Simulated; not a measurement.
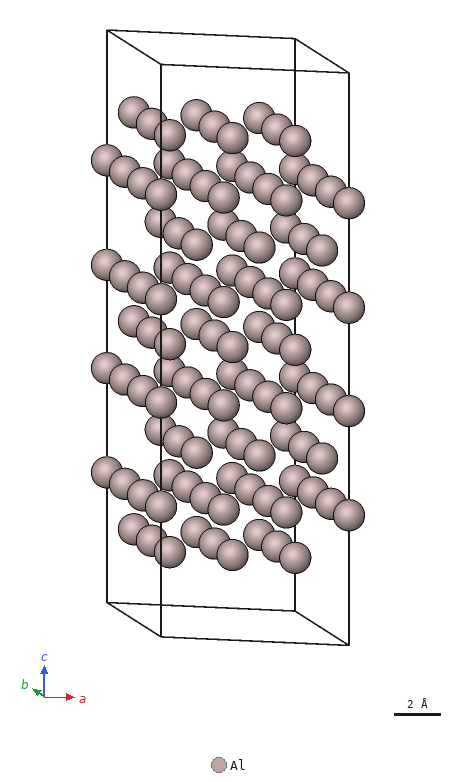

The input geometry (spheres-only view of the 3 × 3 repeat of the cell, with the vacuum cut short, seen slightly off an axis). An atom can appear more than once, as a periodic image.

**Single-point calculation of Al**

The run: single-point calculation of Al (slab, 9 atoms in the cell). Method and program: DFT PBE, scalar-relativistic, plane waves, PAW, PAW set soft_1, no spin polarisation.

The structure derives from a Materials Project entry. Figures and captions count atoms from 1; the log counts them from 0 in places.

**Input file**
```yaml
crystal:
  lattice:
    - [2.8535431553, 0.0, 0.0]
    - [-1.4267715776, 2.4712408633, 0.0]
    - [0.0, 0.0, 35.7605581613]
  atoms:
    - { symbol: Al, position: [0.3333333333, 0.6666666667, 0.1118550774] }
    - { symbol: Al, position: [0.0, 0.0, 0.1774403133] }
    - { symbol: Al, position: [0.6666666667, 0.3333333333, 0.2430255492] }
    - { symbol: Al, position: [0.0, 0.0, 0.3086107852] }
    - { symbol: Al, position: [0.3333333333, 0.6666666667, 0.3736276285] }
    - { symbol: Al, position: [0.0, 0.0, 0.4386134276] }
    - { symbol: Al, position: [0.6666666667, 0.3333333333, 0.5047341701] }
    - { symbol: Al, position: [0.0, 0.0, 0.5701287275] }
    - { symbol: Al, position: [0.3333333333, 0.6666666667, 0.6364709985] }
basis:
  ecutwfc: 420
kpoints:
  mp_grid: { grid: [9, 9, 1] }
hamiltonian:
  xc: pbe
  pseudopotentials: { kind: paw, paw: { folder: soft_1 } }
scf:
  occupations: { method: gaussian, width: 0.1 }
output:
  forces: true
  eigenvalues: true
efield:
  axis: 3
  dipole_correction: true
  ramp_width: 0.04
```

Hardware: 1 thread of Arm Neoverse V1, 24 GiB of memory available, shared host.

Launch command:
```bash
dft run input.yaml --threads 1 --pin off --max-ram 3072MiB --backend cpu --events-out ev --progress --plain --runs-dir out
```

**Log**
```
Engine: dft, aarch64-unknown-linux-gnu
Pseudopotentials: kind: paw
Pseudopotential: Al, paw, valence charge 3, recommended cutoff 420 eV (normal), [file]
Functional definition: PBE
  parameter kappa = 0.804
  parameter beta = 0.06672455060314922
  exchange = pbe_x(kappa = kappa, mu = beta*pi^2/3)
  correlation = pbe_c(beta = beta)
Crystal: 9 atoms, lattice volume = 252.176 Å³
Basis set: ecut = 420 eV, 4955 PW (Γ), exchange–correlation on 40×40×480 points (8 copies of the dense FFT grid, shifted against one another)
Bands: 23, of which v1, the nominal top of the filled ones, is band 14 counted from 1 (13 counted from 0)
Symmetry: 6 space group operations
Space group: P3m1 (ITA 156), of the structure as read, at distance tolerance 6.3e-5 Å
k-points: 12 of 81 (time reversal used)
Non-local potential: Al, projectors of the file, l = 0: 2, l = 1: 2, l = 2: 1
PAW form: soft (Blöchl's): semilocal exchange-correlation on the pseudo side does not see the compensation charge
PAW one-centre angular grid: Al, 110 points (default); XC on 64 Gauss nodes
Initial density: superposition of atomic densities (neutral atoms: chi_scale 0, normalization atom)
Initial wavefunctions: pseudopotential atomic-orbital guess
Functional: x = pbe(κ = 0.804, μ = 0.2195149727645171), c = pbe(β = 0.06672455060314922)
SCF iter   1: F=—  HF=-4837.519668 eV  |F-HF|=—  |Δ(HF+E_count)|=         —  Δρ=1.94e-2  dr2=1.26e1  ethr=3.10e-3  p=-0.000 e·Å  D=-7.11e-9 V/Å  ΔV_dip=0.00 eV  dr2_dipole=2.77e-2  V_vac-E_F(+/−)=6.87/6.87 eV  ⟨swp⟩=11.2  Hψ=2086  notcnv=0  defer=1
efield: sawtooth ramp at fractional position 0.8542 (placed from the atoms, in the widest stretch of the axis that holds none; the zero of the levels goes with the place), width 0.0400; the density the first Hamiltonian is built on has a dipole p = -0.000 e·Å; the dipole correction subtracts the counter field D = -7.11e-9 V/Å, which shifts the + side's vacuum level by +0.00 eV against the − side's; the planar-averaged density in the ramp window peaks in size at 1.3e-8 e/Å³
preconditioner: auto → LDOS  [metal: Δε(μ)=0.022 eV  Ē_g=7.167 eV  σ=0.100 eV  W_gap=0.13  n_scr=20 (ndim 8)  ℏωp=12.2 eV  f_vac=0.333  D(μ)=6.95/eV (n_scr^D=24)  β→1.0]
SCF iter   2: F=—  HF=-4836.680455 eV  |F-HF|=—  |Δ(HF+E_count)|=   8.39e-1  Δρ=6.29e-3  dr2=8.89e-1  ethr=3.10e-3  p=-0.001 e·Å  D=-9.35e-4 V/Å  ΔV_dip=0.03 eV  dr2_dipole=7.05e-3  V_vac-E_F(+/−)=4.47/4.44 eV  ⟨swp⟩=3.9  Hψ=624  notcnv=0  defer=39
SCF iter   3: F=—  HF=-4836.693521 eV  |F-HF|=—  |Δ(HF+E_count)|=   1.31e-2  Δρ=2.00e-3  dr2=9.01e-2  ethr=3.10e-3  p=0.001 e·Å  D=5.17e-4 V/Å  ΔV_dip=-0.02 eV  dr2_dipole=3.03e-4  V_vac-E_F(+/−)=4.29/4.30 eV  ⟨swp⟩=2.5  Hψ=379  notcnv=0  defer=42
SCF iter   4: F=—  HF=-4836.691016 eV  |F-HF|=—  |Δ(HF+E_count)|=   2.51e-3  Δρ=3.98e-4  dr2=2.38e-3  ethr=3.34e-4  p=0.000 e·Å  D=7.07e-5 V/Å  ΔV_dip=-0.00 eV  dr2_dipole=2.73e-4  V_vac-E_F(+/−)=4.10/4.11 eV  ⟨swp⟩=2.8  Hψ=383  notcnv=0  defer=42
SCF iter   5: F=—  HF=-4836.690856 eV  |F-HF|=—  |Δ(HF+E_count)|=   1.60e-4  Δρ=7.48e-5  dr2=2.89e-5  ethr=8.81e-6  p=0.000 e·Å  D=1.95e-4 V/Å  ΔV_dip=-0.01 eV  dr2_dipole=4.23e-6  V_vac-E_F(+/−)=4.13/4.14 eV  ⟨swp⟩=2.6  Hψ=419  notcnv=0  defer=42
SCF iter   6: F=—  HF=-4836.690883 eV  |F-HF|=—  |Δ(HF+E_count)|=   2.67e-5  Δρ=2.03e-5  dr2=7.26e-6  ethr=1.07e-7  p=0.000 e·Å  D=1.86e-4 V/Å  ΔV_dip=-0.01 eV  dr2_dipole=7.07e-7  V_vac-E_F(+/−)=4.13/4.14 eV  ⟨swp⟩=2.4  Hψ=462  notcnv=0  defer=42
SCF iter   7: F=—  HF=-4836.690883 eV  |F-HF|=—  |Δ(HF+E_count)|=   3.64e-7  Δρ=4.65e-6  dr2=2.12e-7  ethr=2.69e-8  p=0.000 e·Å  D=1.95e-4 V/Å  ΔV_dip=-0.01 eV  dr2_dipole=5.28e-10  V_vac-E_F(+/−)=4.13/4.13 eV  ⟨swp⟩=2.5  Hψ=393  notcnv=0  defer=40
SCF iter   8: F=-4836.690883 eV  HF=-4836.690883 eV  |F-HF|=1.85e-9  |Δ(HF+E_count)|=   4.55e-8  Δρ=1.03e-6  dr2=1.35e-8  ethr=3.70e-10  p=0.000 e·Å  D=1.97e-4 V/Å  ΔV_dip=-0.01 eV  dr2_dipole=1.04e-9  V_vac-E_F(+/−)=4.13/4.13 eV  ⟨swp⟩=20.2  Hψ=2069  notcnv=0
SCF 1 converged in 8 iterations: F = -4836.690883 eV  dr2 = 1.35e-8
  greatest PAW one-centre occupation: 0.465 electrons in one spin orbital (limit 2), on the Al atom at site 8 (counted from 0), in its partial waves of l = 0
```

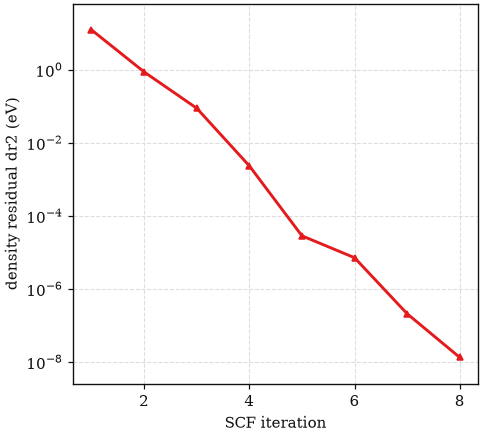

Convergence of the self-consistent field: density residual dr2 against the SCF iteration. The residual falls at every step.

```
SCF converged after 8 iterations
Free energy (F): -4836.690883 eV
Harris-Foulkes:  -4836.690883 eV  (|F-HF|=1.85e-9)
Internal energy: -4836.669370 eV  (E = F + TS)
E sigma→0 (E₀):  -4836.680127 eV
Entropy (-TS):   -0.021513 eV (-2.390 meV/atom)
Fermi energy:    2.990903 eV
Dipole field:    D = 0.000235 V/Å  (p = 0.000328 e·Å, saw-weighted, corrected)
Work function:   Φ+ = 4.1258 eV   Φ− = 4.1342 eV
Levels:          The Fermi level and band energies are counted from a zero that moves with the ramp; work functions are not
--- Per-component energies (eV) ---
  E_band       = -34.494176
  E_kinetic    = 198.626513
  E_local      = -9334.469031  (includes V_loc(G=0)·N_el)
  E_nonlocal   = 90.283179
  E_hartree    = 4650.883361
  E_xc         = -336.842848
  E_vxc        = -259.352412  (∫ρ·V_xc dr)
  E_paw        = -4224.490536  (= ΣΔE_a)
  E_vpaw       = -31.351741  (= ΣTr[D̂ρ^β])
  E_aug_tail   = -0.000019  (compensation charges beyond the density's cutoff)
  E_efield     = 0.000000  (sawtooth field / dipole correction)
  E_vefield    = 0.000075  (∫n·V_field dr)
  E_ewald      = 4119.340011
  E_smearing   = -0.021513  (= −TS)
  E_closure    = 0.000000  (closes the sum)
  Σ components = -4836.690883   (vs F -4836.690883, Δ=0.00e0)
--- Forces (eV/Å), atoms counted from 1 ---
  atom   1  Al    -0.00000000    -0.00000000    -0.12955028
  atom   2  Al     0.00000000     0.00000000     0.03961792
  atom   3  Al     0.00000000     0.00000000     0.02001357
  atom   4  Al    -0.00000000    -0.00000000    -0.04002043
  atom   5  Al    -0.00000000    -0.00000000    -0.00604146
  atom   6  Al    -0.00000000     0.00000000     0.10191989
  atom   7  Al     0.00000000     0.00000000    -0.11066654
  atom   8  Al     0.00000000     0.00000000     0.07045607
  atom   9  Al    -0.00000000    -0.00000000     0.05427493
  max |Σ_I F_I| component: 3.66e-6 eV/Å
--- Band table (eV; the first three rows and the last of 12) ---
  k-point 0: bands = ["-8.0276", "-7.7695", "-7.4213", "-6.8651", "-6.1888", "-5.4122", "-4.4588", "-3.4009", "-2.1786", "-0.9858", "0.4534", "1.9083", "3.4220", "4.8753", "6.0990", "6.8936", "7.1693", "8.1948", "8.3009", "9.8791", "9.9818", "11.8806", "11.9594"]
  k-point 1: bands = ["-7.7291", "-7.4714", "-7.1240", "-6.5687", "-5.8935", "-5.1183", "-4.1663", "-3.1099", "-1.8871", "-0.7063", "0.7335", "2.1849", "3.6940", "5.1443", "6.3698", "7.1781", "7.4556", "8.4616", "8.5613", "10.0076", "10.0649", "10.2730", "10.5041"]
  k-point 2: bands = ["-6.8375", "-6.5810", "-6.2356", "-5.6831", "-5.0118", "-4.2406", "-3.2935", "-2.2424", "-1.0213", "0.1299", "1.5620", "2.9902", "4.4498", "5.7914", "6.0025", "6.4159", "6.6660", "7.2024", "7.3336", "7.7642", "8.0755", "8.3798", "8.4683"]
  k-point 11: bands = ["-0.2911", "-0.1534", "-0.1505", "-0.0301", "0.0655", "0.0832", "0.2820", "0.3651", "0.3825", "0.7959", "0.8018", "0.9240", "1.0727", "1.8652", "1.8817", "2.3476", "2.3899", "2.4800", "2.7984", "3.3796", "3.9805", "4.4119", "4.4472"]
```

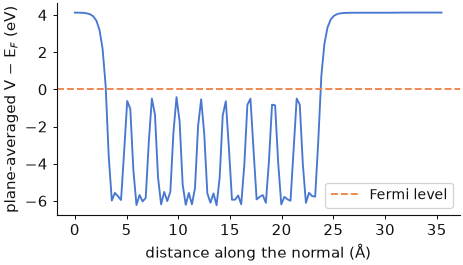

Plane average of the electrostatic potential energy of an electron across the cell, from the Fermi level. The vacuum level lies 4.13 eV above the Fermi level.

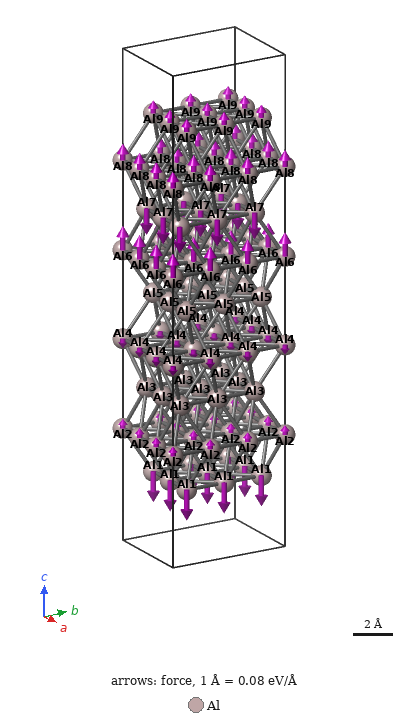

Forces on the atoms as pink arrows (ball-and-stick view of the 3 × 3 repeat of the cell, with the vacuum cut short, seen slightly off an axis; atoms are numbered from 1 in the order of the input); the smallest are left out. The largest act on Al1 (0.13 eV/Å); Al7 (0.11 eV/Å); Al6 (0.10 eV/Å); Al8 (0.07 eV/Å), among others. The geometry is not a stationary point of this energy.

**Summary**

| quantity | value |
| --- | --- |
| outcome | converged |
| electrons treated | 27 |
| free energy | −4836.6909 eV |
| work function, top face | 4.13 eV |
| work function, bottom face | 4.13 eV |
| Fermi energy | 2.991 eV |
| gap on the k-point mesh | none (metallic) |
| work function (upper face) | 4.13 eV |
| largest force (length of the vector) | 0.130 eV/Å |
| wall time | 8.1 s |
| peak memory | 0.36 GiB |
